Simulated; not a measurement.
# Lattice dynamics of Mg (P6_3/mmc, 2 atoms in the cell), part 2 of 2

How does Mg (P6_3/mmc, 2 atoms in the cell) vibrate, and is this structure a minimum?

DFT PBEsol, scalar-relativistic, plane waves, PAW; PAW set soft_1.

So far. Step 3 (Relaxing to small forces for the phonons): The forces vanish by symmetry and the pressure is 0.004 GPa, within the tolerances set. The cell now holds 22.50 Å³/atom. Step 4 (Zone-centre response): Before it was imposed, the acoustic sum rule was missed by 7.6e-5 eV/Å². Small misses are needed for a sound result but don't prove that mesh and cutoff are converged. The lowest optical mode is real, 128 cm⁻¹. The relaxed cell has a = 3.179, c = 5.140 Å (conventional setting).

### 5. The dispersion

Stability and thermal properties need the whole zone. Linear response on a 3×3×2 q mesh gives force constants as far as a supercell of that size would.

Contents of input.yaml:

```yaml
crystal:
  lattice:
    - [3.1792723024, 0.0, 0.0]
    - [-1.5896361512, 2.7533305795, 0.0]
    - [0.0, 0.0, 5.1396623447]
  atoms:
    - { symbol: Mg, position: [0.3333333333, 0.6666666667, 0.25] }
    - { symbol: Mg, position: [0.6666666667, 0.3333333333, 0.75] }
kpoints:
  mp_grid: { grid: [18, 18, 10] }
hamiltonian:
  xc: pbesol
  pseudopotentials: { kind: paw, paw: { folder: soft_1 }, xc_functional: pbe }
scf:
  occupations: { method: methfessel_paxton, width: 0.2 }
output:
  eigenvalues: true
phonons:
  method: dfpt
  qmesh: [3, 3, 2]
  temperatures: { t_max: 1000, t_step: 50 }
  qpath:
    path:
      - [[0.0, 0.0, 0.0], [0.5, 0.0, 0.0], [0.33333333, 0.33333333, 0.0], [0.0, 0.0, 0.0], [0.0, 0.0, 0.5], [0.5, 0.0, 0.5], [0.33333333, 0.33333333, 0.5], [0.0, 0.0, 0.5]]
      - [[0.5, 0.0, 0.5], [0.5, 0.0, 0.0]]
      - [[0.33333333, 0.33333333, 0.5], [0.33333333, 0.33333333, 0.0]]
    npoints: 10
```

Launch:

```console
$ dft run input.yaml --threads 8 --pin off --max-ram 15360MiB --backend cpu --events-out ev --progress --plain --runs-dir out
```

Numbers of over 12 decimals in the logs are rounded to 6 here.

The program printed:

```text
[...]
Crystal: 2 atoms, lattice volume = 44.990 Å³
Basis set: ecut = 420 eV, 881 PW (Γ), exchange–correlation on 48×48×72 points (8 copies of the dense FFT grid, shifted against one another)
Bands: 14, of which v1, the nominal top of the filled ones, is band 10 counted from 1 (9 counted from 0)
Symmetry: 24 space group operations
k-points: 222 of 3240
[...]
SCF iter   1: F=—  HF=-3824.134774 eV  |F-HF|=—  |Δ(HF+E_count)|=         —  Δρ=1.40e-2  dr2=1.17e-1  ethr=3.10e-3  ⟨swp⟩=5.0  Hψ=15419  notcnv=0
[...]
SCF iter   7: F=-3824.104363 eV  HF=-3824.104363 eV  |F-HF|=2.27e-12  |Δ(HF+E_count)|=   1.74e-9  S|Δr|=    0.00e0  Δρ=8.62e-8  dr2=1.63e-12  ethr=1.00e-12  ⟨swp⟩=4.5  Hψ=15861  notcnv=0
SCF 1 converged in 7 iterations: F = -3824.104363 eV  dr2 = 1.63e-12
[...]
NSCF: frozen V_eff on 222 k-points
[...]
DFPT response loops at q = (0, 0, 0) (fractional): preconditioner auto → Kerker (q_TF=auto, 2.383 Å⁻¹) (partly filled bands, converged f_vac=0.000); β = 1.00, the filter's whole step (`scf.mixing.beta` (0.50) is not read by the response loops under this deck's `scf.mixing.preconditioner`; to damp them name `kerker` or `kerker_dos`, under which they read `scf.mixing.beta`, and type it under 1.00, their step now; both keys bind the ground state too); Broyden in place of MSR1
[...]
SCF converged after 7 iterations
[...]
Free energy (F): -3824.104363 eV
[...]
Internal energy: -3824.103365 eV  (E = F + TS)
E sigma→0 (E₀):  -3824.104113 eV
Entropy (-TS):   -0.000998 eV (-0.499 meV/atom)
Fermi energy:    5.721237 eV
[...]
--- Band table (eV; the first three rows and the last of 222) ---
  k-point 0: bands = [... 6 lower, -36.8136, -36.8136, -1.2841, 4.0391, 4.5310, 16.7243, 16.7243, 16.8725]
  k-point 1: bands = [... 6 lower, -36.8137, -36.8137, -1.2268, 3.2234, 5.4449, 16.7690, 16.7690, 16.9102]
  k-point 2: bands = [... 6 lower, -36.8141, -36.8141, -1.0551, 2.3035, 6.6595, 15.7163, 16.8999, 16.8999]
  k-point 221: bands = [... 6 lower, -36.8211, -36.8211, 5.9172, 5.9172, 6.3840, 6.3840, 7.3146, 7.3146]
--- Phonons (Γ-DFPT): 2 representative perturbations + reference (Σ response iterations 6) ---
  ASR residual: 7.820e-5 → 0.000e0 eV/Å²; symmetrization residual: 1.256e-12 eV/Å²
  ASR residual per site (eV/Å²): 7.82e-5 7.82e-5
  Γ frequencies (cm⁻¹): 0.00 0.00 0.00 128.33 128.33 254.74
--- Phonons (arbitrary-q DFPT): 6 irreducible q on the 3×3×2 mesh ---
  q = [0.0000, 0.0000, 0.0000] (star 1, of the zone-centre solve; hermiticity 5.88e-14, symmetrization 4.33e-13): -0.00 -0.00 0.00 128.33 128.33 254.74
  q = [0.0000, 0.0000, -0.5000] (star 1, 2 solved perturbations in 768 linear systems a pass and spin channel, the states on 546 of 3240 k-point pairs; hermiticity 1.45e-11, symmetrization 6.03e-9): 95.86 95.86 95.86 95.86 182.19 182.19
  q = [0.0000, 0.3333, 0.0000] (star 6, 3 solved perturbations on 1026 of 3240 k-point pairs; hermiticity 8.67e-8, symmetrization 7.88e-14): 107.51 113.15 174.54 196.32 218.05 224.97
[...]
sum rule: each row above includes the acoustic sum rule's correction from the zone centre's row sums; it moved no ω² by more than (0.94 cm⁻¹)²
  mesh force constants: q→R imaginary residual 0.00e0; ASR residual 7.820e-5 → 0.000e0 eV/Å²; symmetrization residual 1.111e-15 eV/Å²
  interpolated dispersion: 93 rows × 6 modes
  density of states and harmonic sums: on the 24×24×12 q-mesh, interpolated from the force constants of a 3×3×2 supercell (no non-analytic term)
  largest difference from the sums on the solved wave vectors: F 3.56e-2 eV, S 4.99e-5 and C_V 1.43e-5 eV/K
  zero-point energy: 0.064124 eV/cell   skipped modes (ω ≤ 0): 3   left out of the sums: 7.23e-5 of the cell's modes: C_V's classical limit lies that fraction below 3 k_B per atom; for a crystal, a wire or a layer, F and S can be off by more, and a phonons.interpolated_qmesh denser along its periods is the remedy for the sampling
```

It took 64 s on 8 threads of Arm Neoverse V1, shared host; peak memory 1.5 GiB; 8.1 min of CPU time.

Numbers from this step:

```
sum-rule residual before enforcement                    : 7.82e-5 eV/Å²
lowest frequency on the path                            : 0 cm⁻¹
highest frequency on the path or at a solved wavevector : 254.7 cm⁻¹
mean frequency                                          : 172.4 cm⁻¹
Debye temperature (second moment)                       : 332 K
logarithmic mean frequency                              : 165 cm⁻¹
lowest mode on the q mesh (acoustic modes at Γ apart)   : 95.86 cm⁻¹
zero-point energy per atom                              : 32.06 meV
heat capacity at 300 K                                  : 23.48 J/(mol atoms K)
vibrational entropy at 300 K                            : 31.52 J/(mol atoms K)
```

Frequencies (cm⁻¹) solved at each irreducible wavevector; negative means imaginary. Frequencies by wavevector, by row:

| q in reciprocal lattice units | star | mode 1 | mode 2 | mode 3 | mode 4 | mode 5 | mode 6 |
| --- | --- | --- | --- | --- | --- | --- | --- |
| 0 0 0 | 1 | 0 | 0 | 0 | 128.3 | 128.3 | 254.7 |
| 0 0 -0.5 | 1 | 95.9 | 95.9 | 95.9 | 95.9 | 182.2 | 182.2 |
| 0 0.3333 0 | 6 | 107.5 | 113.2 | 174.5 | 196.3 | 218.1 | 225 |
| 0 0.3333 -0.5 | 6 | 142.7 | 142.7 | 155.2 | 155.2 | 229.6 | 229.6 |
| 0.3333 0.3333 0 | 2 | 172.6 | 172.6 | 191.4 | 197.9 | 197.9 | 230.4 |
| 0.3333 0.3333 -0.5 | 2 | 139.5 | 139.5 | 211.4 | 211.4 | 234.6 | 234.6 |

Interpolated from a 3×3×2 q mesh. Phonon branches along the path, in cm⁻¹:

| point | branch 1 | branch 2 | branch 3 | branch 4 | branch 5 | branch 6 |
| --- | --- | --- | --- | --- | --- | --- |
| Γ | 0 | 0 | 0 | 128 | 128 | 255 |
| M | 120 | 139 | 187 | 207 | 227 | 238 |
| K | 173 | 173 | 191 | 198 | 198 | 230 |
| Γ | 0 | 0 | 0 | 128 | 128 | 255 |
| A | 96 | 96 | 96 | 96 | 182 | 182 |
| L | 155 | 155 | 160 | 160 | 250 | 250 |
| H | 140 | 140 | 211 | 211 | 235 | 235 |
| A | 96 | 96 | 96 | 96 | 182 | 182 |
| jump to L | 155 | 155 | 160 | 160 | 250 | 250 |
| M | 120 | 139 | 187 | 207 | 227 | 238 |
| jump to H | 140 | 140 | 211 | 211 | 235 | 235 |
| K | 173 | 173 | 191 | 198 | 198 | 230 |

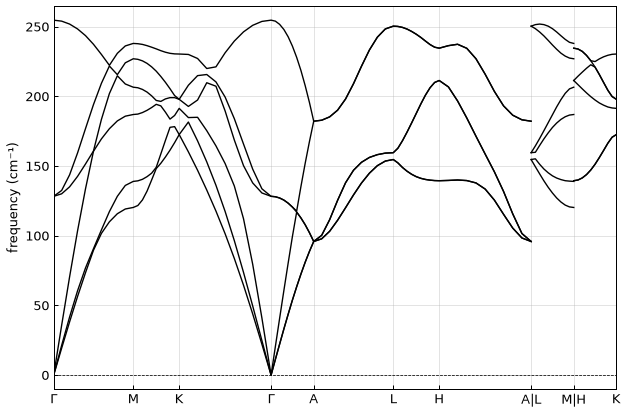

Phonon branches along the path.

The phonon density of states has structure finer than the step of the table below, so its rows give means over 10 cm⁻¹, whole bins alone (the curve runs from 1 to 255 cm⁻¹). Peaks (cm⁻¹: height): 139.0: 0.0611, 187.0: 0.0445, 201.0: 0.0423, 233.0: 0.0707.

Tetrahedra on a 24×24×12 mesh, mean over bins of 2 cm-1. Interpolated from a 3×3×2 q mesh. Table of phonon density of states by wavenumber; means over each step:

| wavenumber (cm⁻¹) | phonon density of states (1/cm⁻¹/cell) |
| --- | --- |
| 10 | 5.1e-5 |
| 20 | 2.6e-4 |
| 30 | 6.7e-4 |
| 40 | 0.00131 |
| 50 | 0.00215 |
| 60 | 0.00328 |
| 70 | 0.00480 |
| 80 | 0.00681 |
| 90 | 0.00962 |
| 100 | 0.0135 |
| 110 | 0.0196 |
| 120 | 0.0303 |
| 130 | 0.0463 |
| 140 | 0.0550 |
| 150 | 0.0428 |
| 160 | 0.0359 |
| 170 | 0.0383 |
| 180 | 0.0420 |
| 190 | 0.0358 |
| 200 | 0.0368 |
| 210 | 0.0265 |
| 220 | 0.0305 |
| 230 | 0.0583 |
| 240 | 0.0468 |
| 250 | 0.0125 |

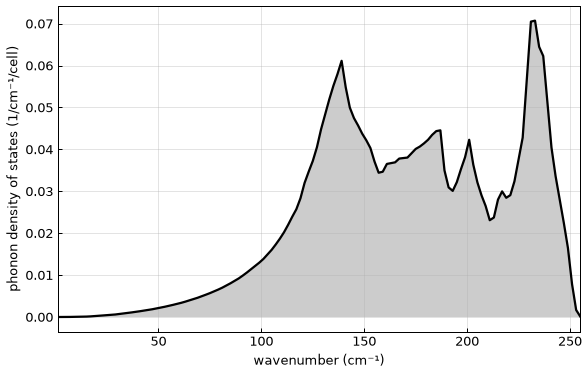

Phonon density of states, plotted against wavenumber.

Second derivatives of the energy by pair, one row for each kind of neighbour of each atom listed. Each entry sums the pair over the periodic images of the supercell that the q mesh stands for, and in a polar crystal it holds the long-range dipole part too. Force constants by pair, by row:

| atom | neighbour | distance (Å) | third of the trace (eV/Å²) | along the pair's line (eV/Å²) |
| --- | --- | --- | --- | --- |
| Mg1 | itself | 0 | 2.854 | – |
| Mg1 | Mg | 3.158 | -0.2417 | -0.7472 |
| Mg1 | Mg | 3.179 | -0.2194 | -0.664 |
| Mg1 | Mg | 4.481 | 0.0113 | 0.0231 |
| Mg1 | Mg | 5.14 | -0.036 | -0.1169 |
| Mg1 | Mg | 5.494 | -0.0126 | -0.0169 |
| Mg1 | Mg | 5.507 | -0.0202 | -0.0243 |
| Mg1 | Mg | 6.044 | 0.0045 | 0.0147 |
| Mg2 | itself | 0 | 2.854 | – |
| Mg2 | Mg | 3.158 | -0.2417 | -0.7472 |
| Mg2 | Mg | 3.179 | -0.2194 | -0.664 |
| Mg2 | Mg | 4.481 | 0.0113 | 0.0231 |
| Mg2 | Mg | 5.14 | -0.036 | -0.1169 |
| Mg2 | Mg | 5.494 | -0.0126 | -0.0169 |
| Mg2 | Mg | 5.507 | -0.0202 | -0.0243 |
| Mg2 | Mg | 6.044 | 0.0045 | 0.0147 |

Harmonic thermodynamic functions per atom, from the density of states. Interpolated from a 3×3×2 q mesh. Thermodynamic functions, by row:

| T (K) | F_vib (meV/atom) | S (J/mol-atom/K) | C_V (J/mol-atom/K) |
| --- | --- | --- | --- |
| 0 | 32.06 | 0 | 0 |
| 50 | 31.82 | 1.944 | 5.497 |
| 100 | 29.04 | 9.109 | 15.31 |
| 200 | 12.36 | 22.3 | 21.83 |
| 300 | -15.8 | 31.52 | 23.48 |
| 400 | -52.18 | 38.38 | 24.11 |
| 500 | -94.86 | 43.79 | 24.4 |
| 600 | -142.6 | 48.26 | 24.56 |
| 700 | -194.7 | 52.05 | 24.66 |
| 800 | -250.3 | 55.35 | 24.73 |
| 900 | -309.2 | 58.27 | 24.77 |
| 1000 | -371 | 60.88 | 24.8 |

Harmonic mean-square displacement, third of the trace. Interpolated from a 3×3×2 q mesh. Mean square displacements, by row:

| T (K) | Mg1 U_eq (Å²) | Mg2 U_eq (Å²) |
| --- | --- | --- |
| 0 | 0.00445 | 0.00445 |
| 100 | 0.00622 | 0.00622 |
| 300 | 0.01467 | 0.01467 |
| 600 | 0.02852 | 0.02852 |

Symmetry leaves 6 wavevectors to solve. The lowest mode among them, the acoustic zeros apart, lies at q = (0, 0, -0.5) and is real, 95.9 cm⁻¹.

### 6. Outcome

```
space group after relaxation (within 0.01 Å)            : P6_3/mmc
volume per atom                                         : 22.5 Å³
electronic character                                    : no gap on this mesh
highest optical mode at the zone centre (no LO-TO term) : 255 cm⁻¹
lowest optical zone-centre mode                         : 128 cm⁻¹
lowest mode on the q mesh (acoustic modes at Γ apart)   : 95.9 cm⁻¹
highest frequency on the path or at a solved wavevector : 255 cm⁻¹
zero-point energy per atom                              : 32.1 meV
heat capacity at 300 K                                  : 23.5 J/(mol atoms K)
vibrational entropy at 300 K                            : 31.5 J/(mol atoms K)
Debye temperature (second moment)                       : 332 K
imaginary modes on the 3×3×2 q mesh                     : none
```

What this shows: The structure is a minimum as far as tested: no mode is imaginary at the 6 irreducible wavevectors of the 3×3×2 mesh, and the softest away from the acoustic zeros lies at 96 cm⁻¹. The optical modes at Γ span 128 to 255 cm⁻¹. With no gap, or one that is small against the smearing, the frequencies hang on the k mesh and the smearing, most of all near Kohn anomalies. The PAW files were made for PBE and serve the other functionals too. These are harmonic frequencies at zero temperature: anharmonic shifts, linewidths and thermal expansion are left out.

[Logs are printed without paths, hosts, clocks, repeated set-up lines and the standing remarks that a program may print on its own settings, such as how far it seeks lower states.]

[Hosts, paths, dates, database ids (printed as entryN), source tags and the programs' standing remarks are cut or masked in the printed files.]
